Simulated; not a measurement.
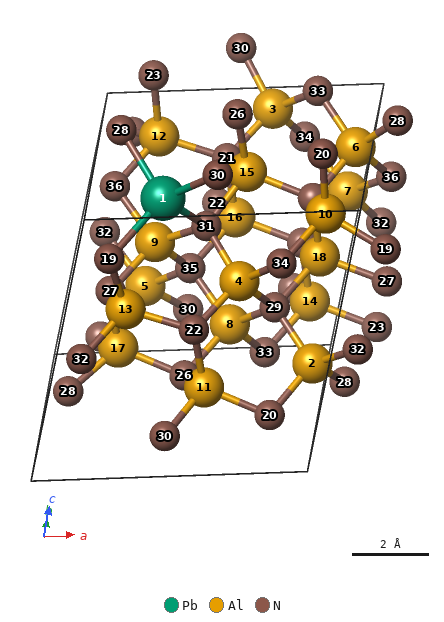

Fig. 1: The starting structure (ball-and-stick view of the cell of the calculation, seen at an oblique angle; bonded neighbours outside the cell are drawn too; atoms are numbered from 1 in the order of the input). Near neighbours in the crystal (not all of them lie inside the picture): Pb has 4 N at 2.22 to 2.29 Å; Al has 4 N at 1.86 to 1.94 Å; N has 3 Al at 1.86 to 1.87 Å and 1 Pb at 2.22 to 2.29 Å; N has 4 Al at 1.87 to 1.94 Å.

Geometry relaxation, with input and output: Al$_{17}$PbN$_{18}$ (charge +1) (part 1 of 2)

Al$_{17}$PbN$_{18}$ (defect cell, 36 atoms in the cell, total charge +1), computed with DFT PBE, scalar-relativistic, plane waves, PAW, no spin polarisation.

The structure derives from a Materials Project entry. It belongs to a series of runs on one base structure; here: Pb_Al, charge +1, atoms relaxed at the host's cell. Figures and captions count atoms from 1; the log counts them from 0 in places.

Input file:
```yaml
crystal:
  lattice:
    - [4.6953054387, -2.710835859, -5.0180193796]
    - [-4.6953054387, -2.710835859, -5.0180193796]
    - [0.0, 5.4216717179, -5.0180193796]
  atoms:
    - { symbol: Pb, position: [0.2735067836, 0.2735067836, 0.9401734502] }
    - { symbol: Al, position: [0.9406041746, 0.2801556239, 0.2801196407] }
    - { symbol: Al, position: [0.613452974, 0.9406041746, 0.9468222906] }
    - { symbol: Al, position: [0.613452974, 0.2801556239, 0.6072708413] }
    - { symbol: Al, position: [0.2801556239, 0.9406041746, 0.2801196407] }
    - { symbol: Al, position: [0.9406041746, 0.613452974, 0.9468222906] }
    - { symbol: Al, position: [0.9476407957, 0.9476407957, 0.6143074624] }
    - { symbol: Al, position: [0.6134405833, 0.6134405833, 0.2801072499] }
    - { symbol: Al, position: [0.2801556239, 0.613452974, 0.6072708413] }
    - { symbol: Al, position: [0.8772262581, 0.2192078799, 0.8858745466] }
    - { symbol: Al, position: [0.5629507404, 0.223649627, 0.2296174071] }
    - { symbol: Al, position: [0.2192078799, 0.8772262581, 0.8858745466] }
    - { symbol: Al, position: [0.2192078799, 0.2192078799, 0.5438929248] }
    - { symbol: Al, position: [0.8906146546, 0.8906146546, 0.2231434704] }
    - { symbol: Al, position: [0.5629507404, 0.5629507404, 0.8903162937] }
    - { symbol: Al, position: [0.5564768037, 0.8906146546, 0.5572813212] }
    - { symbol: Al, position: [0.223649627, 0.5629507404, 0.2296174071] }
    - { symbol: Al, position: [0.8906146546, 0.5564768037, 0.5572813212] }
    - { symbol: "N", position: [0.1213165873, 0.1213165873, 0.787983254] }
    - { symbol: "N", position: [0.8216450797, 0.1530344335, 0.1489829989] }
    - { symbol: "N", position: [0.4823163323, 0.8216450797, 0.8197011002] }
    - { symbol: "N", position: [0.4823163323, 0.1530344335, 0.4883117464] }
    - { symbol: "N", position: [0.1530344335, 0.8216450797, 0.1489829989] }
    - { symbol: "N", position: [0.8216450797, 0.4823163323, 0.8197011002] }
    - { symbol: "N", position: [0.8184821423, 0.8184821423, 0.4851488089] }
    - { symbol: "N", position: [0.4849044783, 0.4849044783, 0.151571145] }
    - { symbol: "N", position: [0.1530344335, 0.4823163323, 0.4883117464] }
    - { symbol: "N", position: [0.0728838608, 0.4541004029, 0.1207670696] }
    - { symbol: "N", position: [0.76288746, 0.4289970403, 0.4295541267] }
    - { symbol: "N", position: [0.4541004029, 0.0728838608, 0.1207670696] }
    - { symbol: "N", position: [0.4541004029, 0.4541004029, 0.7395505274] }
    - { symbol: "N", position: [0.0937077147, 0.0937077147, 0.4187867652] }
    - { symbol: "N", position: [0.76288746, 0.76288746, 0.0956637069] }
    - { symbol: "N", position: [0.7521200986, 0.0937077147, 0.7603743813] }
    - { symbol: "N", position: [0.4289970403, 0.76288746, 0.4295541267] }
    - { symbol: "N", position: [0.0937077147, 0.7521200986, 0.7603743813] }
  host:
    lattice:
      - [3.1302036258, 0.0, 0.0]
      - [-1.5651018129, 2.710835859, 0.0]
      - [0.0, 0.0, 5.0180193796]
    atoms:
      - { symbol: Al, position: [0.6666666667, 0.3333333333, 0.4992349487] }
      - { symbol: Al, position: [0.3333333333, 0.6666666667, 0.9992349487] }
      - { symbol: "N", position: [0.6666666667, 0.3333333333, 0.8807650513] }
      - { symbol: "N", position: [0.3333333333, 0.6666666667, 0.3807650513] }
total_charge: 1
basis:
  ecutwfc: 420
  xc_grid: 2
kpoints:
  mp_grid: { grid: [2, 2, 2], shift: [0.5, 0.5, 0.5] }
hamiltonian:
  xc: pbe
scf:
  occupations: { method: gaussian, width: 0.02 }
output:
  forces: true
  stress: false
  eigenvalues: true
  charged_corrections:
    defect_position: [0.27803279, 0.27803279, 0.94469946]
    epsilon: [[8.2882, 0.0, 0.0], [0.0, 8.2882, 0.0], [0.0, 0.0, 9.8362]]
  write_density: true
  write_potential: true
  elf: true
  volumetric_format: npy
relax:
  adjacent_minimum: "off"
  f_tol: 0.03
  max_steps: 40
```

Machine: 8 threads of Arm Neoverse V1, 24 GiB of memory available, shared host.

Launch command:
```bash
dft run input.yaml --threads 8 --pin off --max-ram 16384MiB --backend cpu --events-out ev --progress --plain --runs-dir out
```

The program's output:
```
Engine: dft, aarch64-unknown-linux-gnu
Pseudopotentials: kind: paw
Pseudopotential: Pb, paw, valence charge 14, recommended cutoff 420 eV (normal), Pb.paw
Pseudopotential: Al, paw, valence charge 3, recommended cutoff 420 eV (normal), Al.paw
Pseudopotential: N, paw, valence charge 5, recommended cutoff 420 eV (normal), N.paw
Functional definition: PBE
  parameter kappa = 0.804
  parameter beta = 0.06672455060314922
  exchange = pbe_x(kappa = kappa, mu = beta*pi^2/3)
  correlation = pbe_c(beta = beta)
Crystal: 36 atoms, lattice volume = 383.222 Å³
Basis set: ecut = 420 eV, 7511 PW (Γ), exchange–correlation on 100×100×100 points (8 copies of the dense FFT grid, shifted against one another)
Bands: 113, of which v1, the nominal top of the filled ones, is band 77 counted from 1 (76 counted from 0)
Symmetry: 6 space group operations
Space group: R3m (ITA 160), of the structure as read, at distance tolerance 7.3e-5 Å
k-points: 2 of 8 (time reversal used)
Non-local potential: Pb, projectors of the file, l = 0: 2, l = 1: 2, l = 2: 2, l = 3: 2
Non-local potential: Al, projectors of the file, l = 0: 2, l = 1: 2, l = 2: 1
Non-local potential: N, projectors of the file, l = 0: 2, l = 1: 2, l = 2: 1
PAW form: soft (Blöchl's): semilocal exchange-correlation on the pseudo side does not see the compensation charge
PAW one-centre angular grid: Pb, 590 points (default); XC on 64 Gauss nodes
PAW one-centre angular grid: Al, 110 points (default); XC on 64 Gauss nodes
PAW one-centre angular grid: N, 110 points (default); XC on 64 Gauss nodes
Initial density: superposition of atomic densities (neutral atoms scaled as one to the charged cell's electrons: chi_scale 0, normalization atom), corrected by the library's trained network
Initial wavefunctions: pseudopotential atomic-orbital guess
Functional: x = pbe(κ = 0.804, μ = 0.2195149727645171), c = pbe(β = 0.06672455060314922)
SCF iter   1: F=—  HF=-28008.504974 eV  |F-HF|=—  |Δ(HF+E_count)|=         —  Δρ=1.07e-2  dr2=4.77e-1  ethr=1.77e-3  ⟨swp⟩=7.5  Hψ=1174  notcnv=0  defer=34
preconditioner: auto → Resta (q_TF=auto, 2.344 Å⁻¹)  ε∞=4.0  [insulator: Δε(μ)=2.459 eV  Ē_g=13.626 eV  σ=0.020 eV  W_gap=1.00  n_scr=92 (ndim 8)  ℏωp=23.5 eV  f_vac=0.000  D(μ)=0.00/eV (n_scr^D=0)  ε∞_Penn≈4.0]
SCF iter   2: F=—  HF=-28008.398259 eV  |F-HF|=—  |Δ(HF+E_count)|=   1.07e-1  Δρ=4.00e-3  dr2=9.27e-2  ethr=3.10e-4  ⟨swp⟩=3.0  Hψ=426  notcnv=0  defer=60
SCF iter   3: F=—  HF=-28008.369306 eV  |F-HF|=—  |Δ(HF+E_count)|=   2.90e-2  Δρ=9.53e-4  dr2=9.06e-3  ethr=6.02e-5  ⟨swp⟩=4.0  Hψ=345  notcnv=0  defer=60
SCF iter   4: F=—  HF=-28008.365994 eV  |F-HF|=—  |Δ(HF+E_count)|=   3.31e-3  Δρ=2.30e-4  dr2=3.11e-4  ethr=5.88e-6  ⟨swp⟩=2.5  Hψ=381  notcnv=0  defer=60
iter 5 did not close the SCF: its close was put off for the readings that it lacked (scf_convergence_deferred on its scf_iter line)
SCF iter   5: F=-28008.365909 eV  HF=-28008.365916 eV  |F-HF|=6.93e-6  |Δ(HF+E_count)|=   7.83e-5  Δρ=5.89e-5  dr2=1.40e-5  ethr=2.02e-7  ⟨swp⟩=2.0  Hψ=274  notcnv=0  defer=60
SCF iter   6: F=-28008.365915 eV  HF=-28008.365915 eV  |F-HF|=2.02e-7  |Δ(HF+E_count)|=   4.72e-7  Δρ=1.47e-5  dr2=8.42e-7  ethr=9.11e-9  ⟨swp⟩=24.0  Hψ=2365  notcnv=0
SCF 1 converged in 6 iterations: F = -28008.365915 eV  dr2 = 8.42e-7
  greatest PAW one-centre occupation: 0.981 electrons in one spin orbital (limit 2), on the Pb atom at site 0 (counted from 0), in its partial waves of l = 2
relax step   1: F+E_penalty+E_count = -28008.36591515 eV  Δ(F+E_penalty+E_count) = +0.000e0 eV  max|allowed force component| = 2.068e0 eV/Å  Δτ_max = 0.0000 Å  (6 SCF iters, dr2 threshold 2.25e-5 eV, accepted)
Initial density: handed on by an earlier stage of this run
Initial wavefunctions: those handed on with the density
iter 1 solved again at ethr=1.85e-4 eV; its pass at ethr=3.10e-3 eV (dr2=2.85e-1 eV) is discarded
SCF iter   1: F=—  HF=-28008.921831 eV  |F-HF|=—  |Δ(HF+E_count)|=         —  Δρ=1.02e-2  dr2=2.96e-1  ethr=1.85e-4  ⟨swp⟩=1.5  Hψ=880  notcnv=0  defer=56
preconditioner: auto → Resta (q_TF=auto, 2.344 Å⁻¹)  ε∞=4.0  [insulator: Δε(μ)=2.748 eV  Ē_g=13.629 eV  σ=0.020 eV  W_gap=1.00  n_scr=92 (ndim 8)  ℏωp=23.5 eV  f_vac=0.000  D(μ)=0.00/eV (n_scr^D=0)  ε∞_Penn≈4.0]
SCF iter   2: F=—  HF=-28008.847540 eV  |F-HF|=—  |Δ(HF+E_count)|=   7.43e-2  Δρ=4.42e-3  dr2=5.63e-2  ethr=1.85e-4  ⟨swp⟩=3.0  Hψ=305  notcnv=0  defer=56
SCF iter   3: F=—  HF=-28008.834073 eV  |F-HF|=—  |Δ(HF+E_count)|=   1.35e-2  Δρ=7.17e-4  dr2=1.35e-3  ethr=3.65e-5  ⟨swp⟩=3.0  Hψ=356  notcnv=0  defer=60
iter 4 did not close the SCF: its close was put off for the readings that it lacked (scf_convergence_deferred on its scf_iter line)
SCF iter   4: F=-28008.834023 eV  HF=-28008.834035 eV  |F-HF|=1.19e-5  |Δ(HF+E_count)|=   3.88e-5  Δρ=9.51e-5  dr2=4.26e-5  ethr=8.79e-7  ⟨swp⟩=2.0  Hψ=282  notcnv=0  defer=60
iter 5 did not close the SCF: its close was put off for the readings that it lacked (scf_convergence_deferred on its scf_iter line)
SCF iter   5: F=-28008.834043 eV  HF=-28008.834043 eV  |F-HF|=6.03e-8  |Δ(HF+E_count)|=   8.50e-6  Δρ=2.77e-5  dr2=2.40e-6  ethr=2.76e-8  ⟨swp⟩=2.0  Hψ=320  notcnv=0  defer=60
SCF iter   6: F=-28008.834043 eV  HF=-28008.834044 eV  |F-HF|=7.33e-8  |Δ(HF+E_count)|=   4.41e-7  Δρ=5.92e-6  dr2=1.69e-7  ethr=1.56e-9  ⟨swp⟩=21.5  Hψ=2197  notcnv=0
SCF 2 converged in 6 iterations: F = -28008.834043 eV  dr2 = 1.69e-7
relax step   2: F+E_penalty+E_count = -28008.83404345 eV  Δ(F+E_penalty+E_count) = -4.681e-1 eV  max|allowed force component| = 5.207e-1 eV/Å  Δτ_max = 0.1577 Å  (6 SCF iters, dr2 threshold 1.00e-4 eV, accepted)
SCF iter   1: F=—  HF=-28008.893075 eV  |F-HF|=—  |Δ(HF+E_count)|=         —  Δρ=2.97e-3  dr2=3.29e-2  ethr=2.79e-4  ⟨swp⟩=3.5  Hψ=483  notcnv=0  defer=60
preconditioner: auto → Resta (q_TF=auto, 2.344 Å⁻¹)  ε∞=4.0  [insulator: Δε(μ)=3.154 eV  Ē_g=13.622 eV  σ=0.020 eV  W_gap=1.00  n_scr=92 (ndim 8)  ℏωp=23.5 eV  f_vac=0.000  D(μ)=0.00/eV (n_scr^D=0)  ε∞_Penn≈4.0]
SCF iter   2: F=—  HF=-28008.883379 eV  |F-HF|=—  |Δ(HF+E_count)|=   9.70e-3  Δρ=1.40e-3  dr2=8.04e-3  ethr=2.14e-5  ⟨swp⟩=3.0  Hψ=386  notcnv=0  defer=60
SCF iter   3: F=—  HF=-28008.881176 eV  |F-HF|=—  |Δ(HF+E_count)|=   2.20e-3  Δρ=2.38e-4  dr2=2.14e-4  ethr=5.22e-6  ⟨swp⟩=2.5  Hψ=325  notcnv=0  defer=60
SCF iter   4: F=—  HF=-28008.881143 eV  |F-HF|=—  |Δ(HF+E_count)|=   3.22e-5  Δρ=5.39e-5  dr2=1.76e-5  ethr=1.39e-7  ⟨swp⟩=2.0  Hψ=292  notcnv=0  defer=60
iter 5 did not close the SCF: its close was put off for the readings that it lacked (scf_convergence_deferred on its scf_iter line)
SCF iter   5: F=-28008.881140 eV  HF=-28008.881140 eV  |F-HF|=5.43e-7  |Δ(HF+E_count)|=   3.14e-6  Δρ=1.61e-5  dr2=1.27e-6  ethr=1.15e-8  ⟨swp⟩=2.5  Hψ=288  notcnv=0  defer=60
SCF iter   6: F=-28008.881140 eV  HF=-28008.881140 eV  |F-HF|=6.64e-8  |Δ(HF+E_count)|=   1.53e-7  Δρ=5.18e-6  dr2=1.07e-7  ethr=8.23e-10  ⟨swp⟩=19.5  Hψ=2198  notcnv=0
SCF 3 converged in 6 iterations: F = -28008.881140 eV  dr2 = 1.07e-7
relax step   3: F+E_penalty+E_count = -28008.88114011 eV  Δ(F+E_penalty+E_count) = -4.710e-2 eV  max|allowed force component| = 3.015e-1 eV/Å  Δτ_max = 0.0436 Å  (6 SCF iters, dr2 threshold 1.69e-5 eV, accepted)
SCF iter   1: F=—  HF=-28008.886087 eV  |F-HF|=—  |Δ(HF+E_count)|=         —  Δρ=9.55e-4  dr2=2.26e-3  ethr=1.75e-5  ⟨swp⟩=4.0  Hψ=539  notcnv=0  defer=60
preconditioner: auto → Resta (q_TF=auto, 2.344 Å⁻¹)  ε∞=4.0  [insulator: Δε(μ)=3.189 eV  Ē_g=13.612 eV  σ=0.020 eV  W_gap=1.00  n_scr=92 (ndim 8)  ℏωp=23.5 eV  f_vac=0.000  D(μ)=0.00/eV (n_scr^D=0)  ε∞_Penn≈4.0]
SCF iter   2: F=—  HF=-28008.885330 eV  |F-HF|=—  |Δ(HF+E_count)|=   7.57e-4  Δρ=4.20e-4  dr2=4.91e-4  ethr=1.47e-6  ⟨swp⟩=2.0  Hψ=311  notcnv=0  defer=60
SCF iter   3: F=—  HF=-28008.885206 eV  |F-HF|=—  |Δ(HF+E_count)|=   1.23e-4  Δρ=7.47e-5  dr2=3.35e-5  ethr=3.19e-7  ⟨swp⟩=2.0  Hψ=320  notcnv=0  defer=60
iter 4 did not close the SCF: its close was put off for the readings that it lacked (scf_convergence_deferred on its scf_iter line)
SCF iter   4: F=-28008.885201 eV  HF=-28008.885202 eV  |F-HF|=1.83e-6  |Δ(HF+E_count)|=   4.13e-6  Δρ=2.50e-5  dr2=3.13e-6  ethr=2.17e-8  ⟨swp⟩=2.0  Hψ=320  notcnv=0  defer=60
iter 5 did not close the SCF: its close was put off for the readings that it lacked (scf_convergence_deferred on its scf_iter line)
SCF iter   5: F=-28008.885201 eV  HF=-28008.885202 eV  |F-HF|=6.83e-8  |Δ(HF+E_count)|=   8.12e-7  Δρ=5.69e-6  dr2=1.88e-7  ethr=2.03e-9  ⟨swp⟩=2.0  Hψ=316  notcnv=0  defer=60
SCF iter   6: F=-28008.885202 eV  HF=-28008.885202 eV  |F-HF|=5.86e-9  |Δ(HF+E_count)|=   1.88e-8  Δρ=1.51e-6  dr2=1.22e-8  ethr=1.22e-10  ⟨swp⟩=16.5  Hψ=2020  notcnv=0
SCF 4 converged in 6 iterations: F = -28008.885202 eV  dr2 = 1.22e-8
relax step   4: F+E_penalty+E_count = -28008.88520152 eV  Δ(F+E_penalty+E_count) = -4.061e-3 eV  max|allowed force component| = 8.488e-2 eV/Å  Δτ_max = 0.0169 Å  (6 SCF iters, dr2 threshold 5.76e-6 eV, accepted)
SCF iter   1: F=—  HF=-28008.885964 eV  |F-HF|=—  |Δ(HF+E_count)|=         —  Δρ=2.62e-4  dr2=2.13e-4  ethr=1.64e-6  ⟨swp⟩=3.0  Hψ=494  notcnv=0  defer=60
preconditioner: auto → Resta (q_TF=auto, 2.344 Å⁻¹)  ε∞=4.0  [insulator: Δε(μ)=3.175 eV  Ē_g=13.612 eV  σ=0.020 eV  W_gap=1.00  n_scr=92 (ndim 8)  ℏωp=23.5 eV  f_vac=0.000  D(μ)=0.00/eV (n_scr^D=0)  ε∞_Penn≈4.0]
SCF iter   2: F=—  HF=-28008.885901 eV  |F-HF|=—  |Δ(HF+E_count)|=   6.30e-5  Δρ=1.13e-4  dr2=4.03e-5  ethr=1.38e-7  ⟨swp⟩=2.0  Hψ=318  notcnv=0  defer=60
SCF iter   3: F=—  HF=-28008.885870 eV  |F-HF|=—  |Δ(HF+E_count)|=   3.11e-5  Δρ=2.04e-5  dr2=1.47e-6  ethr=2.62e-8  ⟨swp⟩=2.0  Hψ=320  notcnv=0  defer=60
iter 4 did not close the SCF: its close was put off for the readings that it lacked (scf_convergence_deferred on its scf_iter line)
SCF iter   4: F=-28008.885870 eV  HF=-28008.885870 eV  |F-HF|=1.31e-8  |Δ(HF+E_count)|=   1.24e-7  Δρ=3.59e-6  dr2=6.69e-8  ethr=9.56e-10  ⟨swp⟩=2.0  Hψ=311  notcnv=0  defer=60
iter 5 did not close the SCF: its close was put off for the readings that it lacked (scf_convergence_deferred on its scf_iter line)
SCF iter   5: F=-28008.885870 eV  HF=-28008.885870 eV  |F-HF|=1.89e-9  |Δ(HF+E_count)|=   2.07e-9  Δρ=1.02e-6  dr2=6.41e-9  ethr=4.34e-11  ⟨swp⟩=2.0  Hψ=274  notcnv=0  defer=60
SCF iter   6: F=-28008.885870 eV  HF=-28008.885870 eV  |F-HF|=2.58e-10  |Δ(HF+E_count)|=  4.62e-10  Δρ=3.29e-7  dr2=4.62e-10  ethr=4.16e-12  ⟨swp⟩=15.0  Hψ=1722  notcnv=0
SCF 5 converged in 6 iterations: F = -28008.885870 eV  dr2 = 4.62e-10
relax step   5: F+E_penalty+E_count = -28008.88586966 eV  Δ(F+E_penalty+E_count) = -6.681e-4 eV  max|allowed force component| = 8.937e-3 eV/Å  Δτ_max = 0.0025 Å  (6 SCF iters, accepted)
```

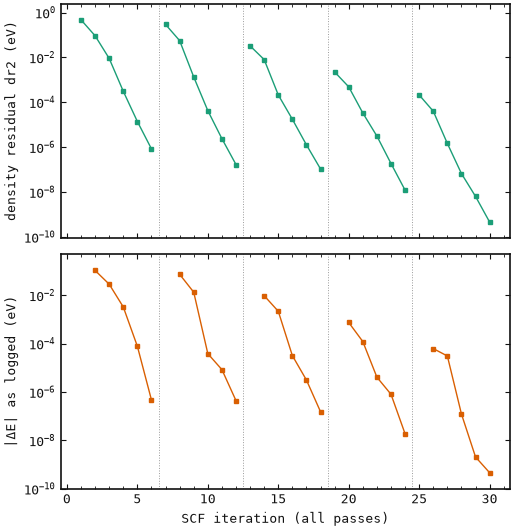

Fig. 2: Convergence of the self-consistent field: density residual dr2 and size of the energy change against the SCF iteration. The dotted lines part the SCF passes of the relaxation: geometry steps, rejected trials and re-solves on a re-selected basis. The 5 passes take 6 iterations each, 30 in all.

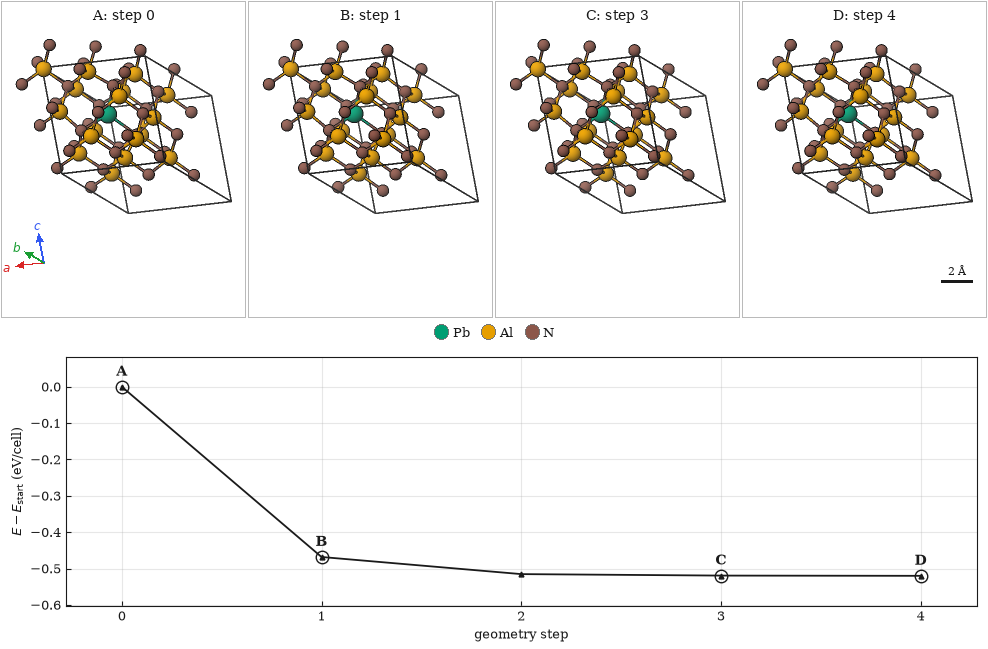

Fig. 3: Frames of the relaxation (ball-and-stick view of the cell of the calculation (origin shifted), with bonded neighbours outside it, seen at an oblique angle) above the curves, on which the letters mark them (the first geometry is step 0 here and step 1 in the log).

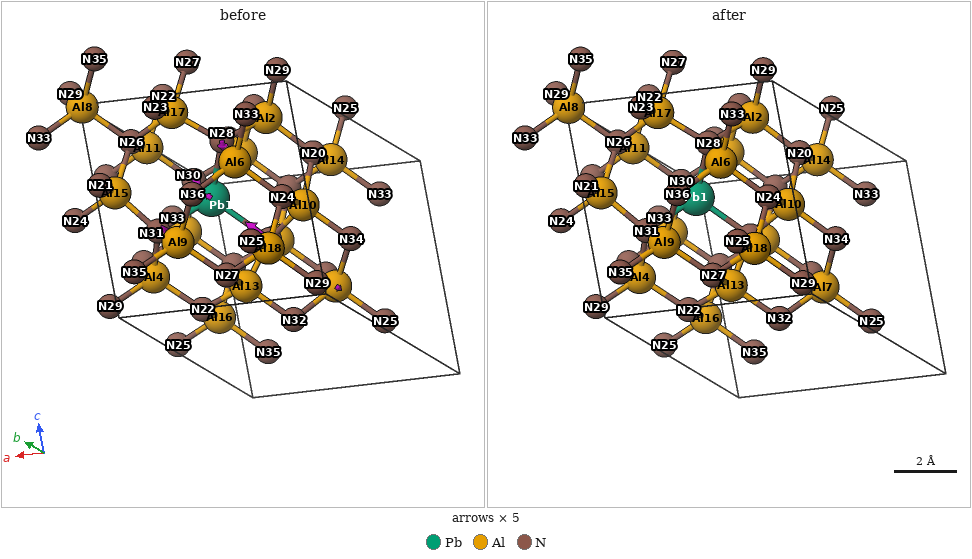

Fig. 4: Before (left) and after (right) the relaxation, at one scale (ball-and-stick view of the cell of the calculation (origin shifted), with bonded neighbours outside it, seen at an oblique angle). The pink arrows give the displacements, magnified 5 times. The largest move is that of N19, 0.20 Å. Largest moves by element: N 0.20 Å, Pb 0.05 Å, Al 0.05 Å. The cell stays as it was. Among the contacts that change: Pb1–N19 2.291 → 2.145 Å, Pb1–N28 2.218 → 2.123 Å, Al11–N30 1.863 → 1.904 Å, Al7–N25 1.944 → 1.911 Å. Among the angles that change: Pb1–N19–Al10 97.4° → 102.6°, N19–Al12–N36 97.4° → 101.7°, Al7–N36–Al12 104.7° → 108.2°. Over 4 geometry steps the energy falls by 0.520 eV per cell of the calculation. The largest force component goes from 2.1 to 0.0089 eV/Å. (Atoms are counted from 1 in the order of the input.)

```
SCF converged after 6 iterations
Free energy (F): -28008.885870 eV
Harris-Foulkes:  -28008.885870 eV  (|F-HF|=2.58e-10)
Internal energy: -28008.885870 eV  (E = F + TS)
E sigma→0 (E₀):  -28008.885870 eV
Fermi energy:    8.953050 eV
--- Per-component energies (eV) ---
  E_band       = 248.241310
  E_kinetic    = 3122.559304
  E_local      = -5332.328372  (includes V_loc(G=0)·N_el)
  E_nonlocal   = 1339.960570
  E_hartree    = 1956.122463
  E_xc         = -2001.301528
  E_vxc        = -2030.973415  (∫ρ·V_xc dr)
  E_paw        = -20658.838816  (= ΣΔE_a)
  E_vpaw       = -763.223517  (= ΣTr[D̂ρ^β])
  E_aug_tail   = 0.001810  (compensation charges beyond the density's cutoff)
  E_ewald      = -6435.061301
  E_smearing   = -0.000000  (= −TS)
  E_closure    = -0.000000  (closes the sum)
  E_deformation_potential = 17.472538  (in the stress; not in F)
  Σ components = -28008.885870   (vs F -28008.885870, Δ=0.00e0)
```

The PBE relaxation behind this (36 atoms in its input) needed 15 s of wall time on 8 threads of Arm Neoverse V1. The machine was shared, and the program was a development build.
